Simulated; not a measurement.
**WSi2 with a W vacancy: unfolded bands**

How much of the parent's band structure survives the defect in WSi2 with a W vacancy? Spin–orbit coupling is left out of the bands throughout.

Method: DFT, r2SCAN, plane-wave PAW, default files, scalar-relativistic.

## 1. The host crystal

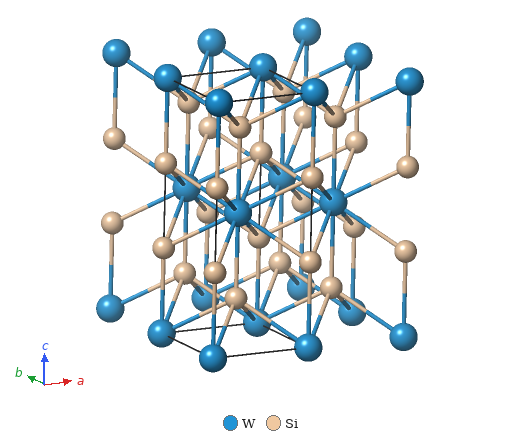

The starting structure, seen slightly off an axis (tungsten blue, silicon light orange). 2×2×1 cells are drawn. This picture shows the conventional cell, with its axes. Some periodic images of atoms are drawn too.

## 2. The host crystal

The perfect host is the reference for the supercell.

File input.yaml:

```yaml
crystal:
  lattice:
    - [-1.6069, 1.6069, 3.91495]
    - [1.6069, -1.6069, 3.91495]
    - [1.6069, 1.6069, -3.91495]
  atoms:
    - { symbol: W, position: [0.0, 0.0, 0.0] }
    - { symbol: Si, position: [0.6653, 0.6653, 0.0] }
    - { symbol: Si, position: [0.3347, 0.3347, 0.0] }
kpoints:
  mp_grid: { grid: [10, 10, 10] }
scf:
  occupations: { method: fermi_dirac, width: 0.05 }
  n_extra_bands: 4
hamiltonian:
  xc: r2scan
  pseudopotentials: { kind: paw }
output:
  forces: true
  stress: true
```

Command:

```bash
$ dft run input.yaml --threads 4 --pin off --max-ram 10240MiB --backend cpu --events-out ev --progress --plain --runs-dir out
```

Numbers of over 12 decimals in the logs are rounded to 6 here.

The program printed:

```text
scf.n_extra_bands = 4 over 11 filled bands (N_el = 22.0): the run solves 15 bands
Engine: dft, x86_64-unknown-linux-gnu
Pseudopotentials: kind: paw
Pseudopotential: W, paw, valence charge 14, recommended cutoff 500 eV (meta_gga), W.paw
Pseudopotential: Si, paw, valence charge 4, recommended cutoff 500 eV (meta_gga), Si.paw
Functional definition: r2SCAN
  parameter k0 = 0.174
  parameter k1 = 0.065
  parameter a1 = 4.9479
  exchange = r2scan_x(k0 = k0, k1 = k1, a1 = a1)
  correlation = r2scan_c
Crystal: 3 atoms, lattice volume = 40.436 Å³
Basis set: ecut = 500 eV, 1039 PW (Γ), exchange–correlation on 144×144×144 points (64 copies of the dense FFT grid, shifted against one another)
Bands: 15, of which v1, the nominal top of the filled ones, is band 11 counted from 1 (10 counted from 0)
Symmetry: 16 space group operations
Space group: I4/mmm (ITA 139), of the structure as read, at distance tolerance 3.4e-5 Å
k-points: 102 of 1000
Non-local potential: W, projectors of the file, l = 0: 3, l = 1: 2, l = 2: 2, l = 3: 1
Non-local potential: Si, projectors of the file, l = 0: 2, l = 1: 2, l = 2: 2
PAW form: soft (Blöchl's): semilocal exchange-correlation on the pseudo side does not see the compensation charge
PAW frozen core: W, regenerated for the run's functional (the file was generated under x = pbe(κ = 0.804, μ = 0.219515), c = pbe(β = 0.066725))
PAW frozen core: Si, regenerated for the run's functional (the file was generated under x = pbe(κ = 0.804, μ = 0.219515), c = pbe(β = 0.066725))
PAW one-centre angular grid: W, 590 points (default); XC on 160 Gauss nodes
PAW one-centre angular grid: Si, 302 points (default); XC on 160 Gauss nodes
Initial density: superposition of atomic densities (neutral atoms: chi_scale 0, normalization atom), corrected by the library's trained network
Initial wavefunctions: pseudopotential atomic-orbital guess
Functional: x = r2scan, c = r2scan; τ floored in thin density (d = 2e-4 eV/Å³)
SCF iter   1: F=—  HF=-11676.314353 eV  |F-HF|=—  |Δ(HF+E_count)|=         —  Δρ=9.72e-3  dr2=5.88e-2  dr2_τ=8.52e-2  ethr=1.77e-3  ⟨swp⟩=5.9  Hψ=9149  notcnv=0
preconditioner: auto → none  [insulator: Δε(μ)=0.154 eV  Ē_g=8.614 eV  σ=0.050 eV  W_gap=0.62  n_scr=10 (ndim 8)  ℏωp=21.8 eV  f_vac=0.000  D(μ)=0.23/eV (n_scr^D=0)  ε∞_Penn≈7.4]
SCF iter   2: F=—  HF=-11676.375168 eV  |F-HF|=—  |Δ(HF+E_count)|=   6.08e-2  Δρ=7.50e-3  dr2=4.59e-2  dr2_τ=5.75e-3  ethr=2.67e-4  ⟨swp⟩=2.6  Hψ=3542  notcnv=0
SCF iter   3: F=—  HF=-11676.365554 eV  |F-HF|=—  |Δ(HF+E_count)|=   9.61e-3  Δρ=3.00e-3  dr2=1.89e-3  dr2_τ=1.25e-4  ethr=2.09e-4  ⟨swp⟩=2.2  Hψ=2463  notcnv=0
SCF iter   4: F=—  HF=-11676.366448 eV  |F-HF|=—  |Δ(HF+E_count)|=   8.94e-4  Δρ=4.44e-4  dr2=9.25e-5  dr2_τ=2.49e-5  ethr=8.60e-6  ⟨swp⟩=2.6  Hψ=2767  notcnv=0
SCF iter   5: F=—  HF=-11676.366426 eV  |F-HF|=—  |Δ(HF+E_count)|=   2.24e-5  Δρ=1.20e-4  dr2=4.96e-6  dr2_τ=7.26e-7  ethr=4.20e-7  ⟨swp⟩=2.1  Hψ=2203  notcnv=0
SCF iter   6: F=—  HF=-11676.366426 eV  |F-HF|=—  |Δ(HF+E_count)|=   4.63e-7  Δρ=4.43e-5  dr2=6.27e-7  dr2_τ=5.37e-8  ethr=2.25e-8  ⟨swp⟩=2.3  Hψ=2521  notcnv=0
SCF iter   7: F=-11676.366426 eV  HF=-11676.366426 eV  |F-HF|=1.73e-8  |Δ(HF+E_count)|=   4.19e-7  Δρ=8.46e-6  dr2=1.80e-8  dr2_τ=1.01e-9  ethr=4.55e-10  ⟨swp⟩=5.0  Hψ=5774  notcnv=0
SCF 1 converged in 7 iterations: F = -11676.366426 eV  dr2 = 1.80e-8
  greatest PAW one-centre occupation: 0.999 electrons in one spin orbital (limit 2), on the W atom at site 0 (counted from 0), in its partial waves of l = 0
SCF converged after 7 iterations
Free energy (F): -11676.366426 eV
Harris-Foulkes:  -11676.366426 eV  (|F-HF|=1.73e-8)
Internal energy: -11676.364216 eV  (E = F + TS)
E sigma→0 (E₀):  -11676.365321 eV
Entropy (-TS):   -0.002210 eV (-0.737 meV/atom)
Fermi energy:    16.712484 eV
--- Per-component energies (eV) ---
  E_band       = -96.350313
  E_kinetic    = 542.251958
  E_local      = -946.929105  (includes V_loc(G=0)·N_el)
  E_nonlocal   = 49.182452
  E_hartree    = 373.480350
  E_xc         = -356.596343
  E_vxc        = -366.866227  (∫ρ·V_xc dr)
  E_paw        = -9632.530042  (= ΣΔE_a)
  E_vpaw       = -138.982867  (= ΣTr[D̂ρ^β])
  E_aug_tail   = -0.000047  (compensation charges beyond the density's cutoff)
  E_vtau       = 18.029820  (kinetic-family band-sum trace: ∫τ·v_τ [+ j·A + Jᵃ·Aᵃ] dr)
  E_ewald      = -1704.482625
  E_core_change = -0.740815  (= ΣΔE_core)
  E_smearing   = -0.002210  (= −TS)
  E_closure    = 0.000000  (closes the sum)
  Σ components = -11676.366426   (vs F -11676.366426, Δ=0.00e0)
--- Forces (eV/Å), atoms counted from 1 ---
  atom   1  W      0.00000000     0.00000000    -0.00000000
  atom   2  Si     0.00000000     0.00000000    -0.07080540
  atom   3  Si     0.00000000     0.00000000     0.07080540
  max |Σ_I F_I| component: 5.55e-17 eV/Å
--- Stress (GPa, compression-positive) ---
       -0.659380      -0.000000       0.000000
       -0.000000      -0.659380      -0.000000
        0.000000       0.000000      -2.227277
  P = ⅓ Tr σ = -1.1820 GPa (-11.820 kbar)
```

The job ended after 2.3 s (4 threads of AMD EPYC 7B13 (Zen 3), shared host; peak memory 0.65 GiB).

The column dr2 measures how far the density is from self-consistency, as an energy; F and HF (Harris–Foulkes) agree once it is small.

Numbers from this step:

```
free energy             : -11676.3664 eV
energy at zero smearing : -11676.3653 eV
smearing term TS        : 0.002210 eV
Fermi energy            : 16.71 eV
symmetry operations     : 16
pressure                : -1.182 GPa
```

The run ends at a pressure of -1.18 GPa, with forces up to 0.071 eV/Å.

## 3. Relaxing the atoms

System of this step: Si16W7. The cell holds 23 atoms: 7 W and 16 Si. Cell: a = 6.428 Å, b = 6.428 Å, c = 7.830 Å, α = 90.0°, β = 90.0°, γ = 90.0°. It derives from Si2W. How the cell was made: vacancy; removed: W. Nearest the centre at fractional (0.750, 0.750, 0.500): Si8 at 2.62 Å, Si16 at 2.62 Å, Si10 at 2.62 Å, Si9 at 2.62 Å, Si18 at 2.62 Å, Si17 at 2.62 Å, Si12 at 2.62 Å, Si20 at 2.62 Å.

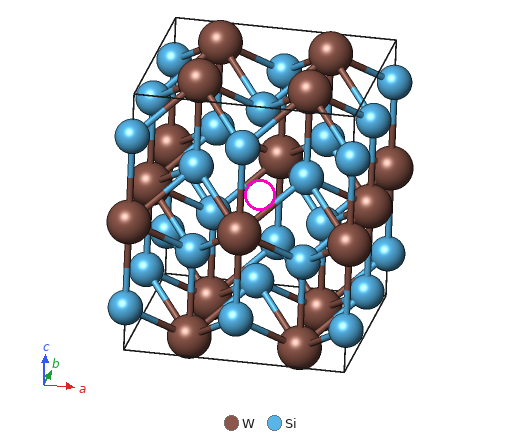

The cell of this step (tungsten brown, silicon blue). A ring marks the centre wherever it is empty. Some periodic images of atoms are drawn too.

Atoms near a foreign or missing neighbour move off the ideal sites, so they are relaxed first.

File input.yaml:

```yaml
crystal:
  lattice:
    - [6.4276, 0.0, 0.0]
    - [0.0, 6.4276, 0.0]
    - [0.0, 0.0, 7.8299]
  atoms:
    - { symbol: W, position: [0.0, 0.0, 0.0] }
    - { symbol: W, position: [0.5, 0.0, 0.0] }
    - { symbol: W, position: [0.0, 0.5, 0.0] }
    - { symbol: W, position: [0.25, 0.25, 0.5] }
    - { symbol: W, position: [0.5, 0.5, 0.0] }
    - { symbol: W, position: [0.75, 0.25, 0.5] }
    - { symbol: W, position: [0.25, 0.75, 0.5] }
    - { symbol: Si, position: [0.0, 0.0, 0.6653] }
    - { symbol: Si, position: [0.5, 0.0, 0.6653] }
    - { symbol: Si, position: [0.0, 0.5, 0.6653] }
    - { symbol: Si, position: [0.25, 0.25, 0.1653] }
    - { symbol: Si, position: [0.5, 0.5, 0.6653] }
    - { symbol: Si, position: [0.75, 0.25, 0.1653] }
    - { symbol: Si, position: [0.25, 0.75, 0.1653] }
    - { symbol: Si, position: [0.75, 0.75, 0.1653] }
    - { symbol: Si, position: [0.0, 0.0, 0.3347] }
    - { symbol: Si, position: [0.5, 0.0, 0.3347] }
    - { symbol: Si, position: [0.0, 0.5, 0.3347] }
    - { symbol: Si, position: [0.25, 0.25, 0.8347] }
    - { symbol: Si, position: [0.5, 0.5, 0.3347] }
    - { symbol: Si, position: [0.75, 0.25, 0.8347] }
    - { symbol: Si, position: [0.25, 0.75, 0.8347] }
    - { symbol: Si, position: [0.75, 0.75, 0.8347] }
kpoints:
  mp_grid: { grid: [6, 6, 4] }
scf:
  occupations: { method: fermi_dirac, width: 0.05 }
  n_extra_bands: 24
hamiltonian:
  xc: r2scan
  pseudopotentials: { kind: paw }
output:
  forces: true
relax:
  f_tol: 0.04
  max_steps: 40
```

The program printed:

```text
[...]
Crystal: 23 atoms, lattice volume = 323.485 Å³
Basis set: ecut = 500 eV, 8249 PW (Γ), exchange–correlation on 192×192×240 points (64 copies of the dense FFT grid, shifted against one another)
Bands: 105, of which v1, the nominal top of the filled ones, is band 81 counted from 1 (80 counted from 0)
Symmetry: 16 space group operations
[...]
k-points: 30 of 144
[...]
SCF iter   1: F=—  HF=-83009.390442 eV  |F-HF|=—  |Δ(HF+E_count)|=         —  Δρ=9.64e-3  dr2=6.43e-1  dr2_τ=5.91e-1  ethr=1.77e-3  ⟨swp⟩=7.2  Hψ=13973  notcnv=0  defer=174
[...]
SCF iter   6: F=-83009.707441 eV  HF=-83009.707441 eV  |F-HF|=2.48e-7  |Δ(HF+E_count)|=   3.05e-6  Δρ=3.93e-5  dr2=5.47e-6  dr2_τ=4.29e-7  ethr=2.47e-8  ⟨swp⟩=3.8  Hψ=11338  notcnv=0
SCF 1 converged in 6 iterations: F = -83009.707441 eV  dr2 = 5.47e-6
[...]
relax step   1: F+E_penalty+E_count = -83009.70744086 eV  Δ(F+E_penalty+E_count) = +0.000e0 eV  max|allowed force component| = 4.392e-1 eV/Å  Δτ_max = 0.0000 Å  (6 SCF iters, dr2 threshold 4.00e-5 eV, accepted)
[...]
iter 1 solved again at ethr=4.97e-5 eV; its pass at ethr=3.10e-3 eV (dr2=8.04e-2 eV) is discarded
[...]
SCF iter   6: F=-83009.810766 eV  HF=-83009.810766 eV  |F-HF|=2.93e-7  |Δ(HF+E_count)|=   4.12e-6  Δρ=1.62e-5  dr2=1.68e-6  dr2_τ=1.74e-7  ethr=7.44e-9  ⟨swp⟩=4.0  Hψ=9499  notcnv=0
SCF 2 converged in 6 iterations: F = -83009.810766 eV  dr2 = 1.68e-6
relax step   2: F+E_penalty+E_count = -83009.81076557 eV  Δ(F+E_penalty+E_count) = -1.033e-1 eV  max|allowed force component| = 1.290e-1 eV/Å  Δτ_max = 0.0516 Å  (6 SCF iters, dr2 threshold 1.21e-5 eV, accepted)
SCF iter   1: F=—  HF=-83009.808251 eV  |F-HF|=—  |Δ(HF+E_count)|=         —  Δρ=6.10e-4  dr2=4.48e-3  dr2_τ=2.06e-2  ethr=1.14e-5  ⟨swp⟩=2.1  Hψ=5745  notcnv=0  defer=438
[...]
SCF iter   7: F=-83009.814828 eV  HF=-83009.814828 eV  |F-HF|=5.38e-9  |Δ(HF+E_count)|=   1.09e-9  Δρ=1.63e-6  dr2=1.96e-8  dr2_τ=1.71e-9  ethr=6.17e-11  ⟨swp⟩=4.1  Hψ=9618  notcnv=0
SCF 3 converged in 7 iterations: F = -83009.814828 eV  dr2 = 1.96e-8
relax step   3: F+E_penalty+E_count = -83009.81482848 eV  Δ(F+E_penalty+E_count) = -4.063e-3 eV  max|allowed force component| = 3.785e-2 eV/Å  Δτ_max = 0.0063 Å  (7 SCF iters, accepted)
[...]
SCF iter   2: F=-83009.814828 eV  HF=-83009.814828 eV  |F-HF|=1.03e-9  |Δ(HF+E_count)|=   1.62e-9  Δρ=1.07e-6  dr2=8.96e-9  dr2_τ=1.89e-10  ethr=1.20e-11  ⟨swp⟩=3.6  Hψ=7150  notcnv=0
SCF 4 converged in 2 iterations: F = -83009.814828 eV  dr2 = 8.96e-9
[...]
SCF converged after 2 iterations
Free energy (F): -83009.814828 eV
[...]
Internal energy: -83009.785406 eV  (E = F + TS)
E sigma→0 (E₀):  -83009.800117 eV
Entropy (-TS):   -0.029423 eV (-1.279 meV/atom)
Fermi energy:    15.176248 eV
[...]
--- Forces (eV/Å), atoms counted from 1 ---
  atom   1  W     -0.03784650    -0.03784650     0.00000000
  atom   2  W      0.03784650    -0.03784650     0.00000000
  atom   3  W     -0.03784650     0.03784650     0.00000000
  atom   4  W     -0.00000000     0.00000000     0.00000000
  atom   5  W      0.03784650     0.03784650     0.00000000
  atom   6  W      0.00000000    -0.00000000     0.00000000
  atom   7  W     -0.00000000    -0.00000000     0.00000000
  atom   8  Si     0.00691028     0.00691028    -0.00543567
  atom   9  Si    -0.00691028     0.00691028    -0.00543567
  atom  10  Si     0.00691028    -0.00691028    -0.00543567
  atom  11  Si     0.00000000     0.00000000     0.00581846
  atom  12  Si    -0.00691028    -0.00691028    -0.00543567
  atom  13  Si     0.00000000     0.00000000    -0.01875450
  atom  14  Si     0.00000000     0.00000000    -0.01875450
  atom  15  Si     0.00000000     0.00000000    -0.03193337
  atom  16  Si     0.00691028     0.00691028     0.00543567
  atom  17  Si    -0.00691028     0.00691028     0.00543567
  atom  18  Si     0.00691028    -0.00691028     0.00543567
  atom  19  Si     0.00000000     0.00000000    -0.00581846
  atom  20  Si    -0.00691028    -0.00691028     0.00543567
  atom  21  Si     0.00000000     0.00000000     0.01875450
  atom  22  Si    -0.00000000     0.00000000     0.01875450
  atom  23  Si     0.00000000     0.00000000     0.03193337
  max |Σ_I F_I| component: 1.91e-17 eV/Å
--- Relaxed structure (3 steps of the walk, 3 accepted, 0 SCFs on fresh bases) ---
  F+E_penalty+E_count = -83009.81482848 eV   max|allowed force component| = 3.785e-2 eV/Å
  atoms:
    - { symbol: W, position: [-0.000368174, -0.000368174, -1.1559191278317002e-19] }
    - { symbol: W, position: [0.500368, -0.000368174, -1.1559191278317002e-19] }
    - { symbol: W, position: [-0.000368174, 0.500368, -1.1559191278317002e-19] }
    - { symbol: W, position: [0.250000, 0.250000, 0.500000] }
    - { symbol: W, position: [0.500368, 0.500368, -1.1559191278317002e-19] }
    - { symbol: W, position: [0.750000, 0.250000, 0.500000] }
    - { symbol: W, position: [0.250000, 0.750000, 0.500000] }
    - { symbol: Si, position: [-0.00418085, -0.00418085, 0.661905] }
    - { symbol: Si, position: [0.504181, -0.00418085, 0.661905] }
    - { symbol: Si, position: [-0.00418085, 0.504181, 0.661905] }
    - { symbol: Si, position: [0.250000, 0.250000, 0.167890] }
    - { symbol: Si, position: [0.504181, 0.504181, 0.661905] }
    - { symbol: Si, position: [0.750000, 0.250000, 0.166979] }
    - { symbol: Si, position: [0.250000, 0.750000, 0.166979] }
    - { symbol: Si, position: [0.750000, 0.750000, 0.163504] }
    - { symbol: Si, position: [-0.00418085, -0.00418085, 0.338095] }
    - { symbol: Si, position: [0.504181, -0.00418085, 0.338095] }
    - { symbol: Si, position: [-0.00418085, 0.504181, 0.338095] }
    - { symbol: Si, position: [0.250000, 0.250000, 0.832110] }
    - { symbol: Si, position: [0.504181, 0.504181, 0.338095] }
    - { symbol: Si, position: [0.750000, 0.250000, 0.833021] }
    - { symbol: Si, position: [0.250000, 0.750000, 0.833021] }
    - { symbol: Si, position: [0.750000, 0.750000, 0.836496] }
```

The job ended after 54 s (4 threads; peak memory 2.4 GiB; 3.5 min of CPU time).

The steps of the relaxation:

| step | energy less that of the first step (eV) | largest force component (eV/Å) |
| --- | --- | --- |
| 1 | 0.0000 | 0.4392 |
| 2 | -0.1033 | 0.1290 |
| 3 | -0.1074 | 0.0378 |

The run keeps the 16 symmetry operations that it works with, so distortions that break them were not tested.

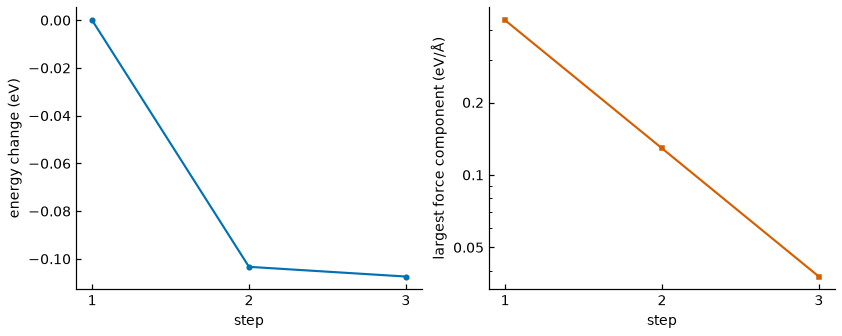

Energy and largest force along the relaxation.

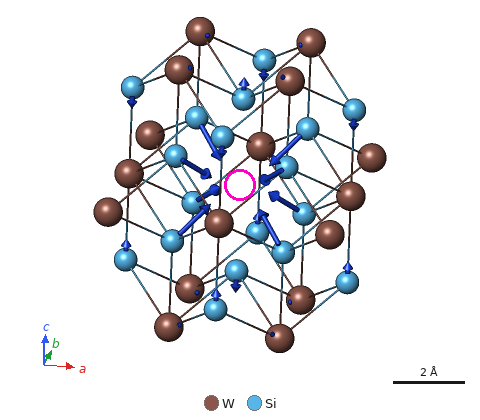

Displacements in the relaxation near the centre, exaggerated; the longest in the cell stands for 0.05 Å. A ring marks the centre wherever it is empty.

The atoms that moved most (Å):

| atom | dx | dy | dz | length |
| --- | --- | --- | --- | --- |
| Si20 | 0.027 | 0.027 | 0.027 | 0.046 |
| Si17 | 0.027 | -0.027 | 0.027 | 0.046 |
| Si18 | -0.027 | 0.027 | 0.027 | 0.046 |
| Si16 | -0.027 | -0.027 | 0.027 | 0.046 |
| Si12 | 0.027 | 0.027 | -0.027 | 0.046 |
| Si9 | 0.027 | -0.027 | -0.027 | 0.046 |
| Si10 | -0.027 | 0.027 | -0.027 | 0.046 |
| Si8 | -0.027 | -0.027 | -0.027 | 0.046 |

This step gave:

* free energy: -83009.8148 eV
* energy at zero smearing: -83009.8001 eV
* smearing term TS: 0.02942 eV
* Fermi energy: 15.18 eV

The relaxation ends 4.7 meV an atom lower, with a largest force component of 0.038 eV/Å.

(Part 1 of 3 ends here.)

[Logs are printed without paths, hosts, clocks, repeated set-up lines and the standing remarks that a program may print on its own settings, such as how far it seeks lower states.]

[Hosts, paths, dates, database ids (printed as entryN), source tags and the programs' standing remarks are cut or masked in the printed files.]

[Maps of the electrostatic potential energy from the program leave out the sawtooth potential of an applied field or a dipole correction, so their vacuum need not be flat; work functions include it.]
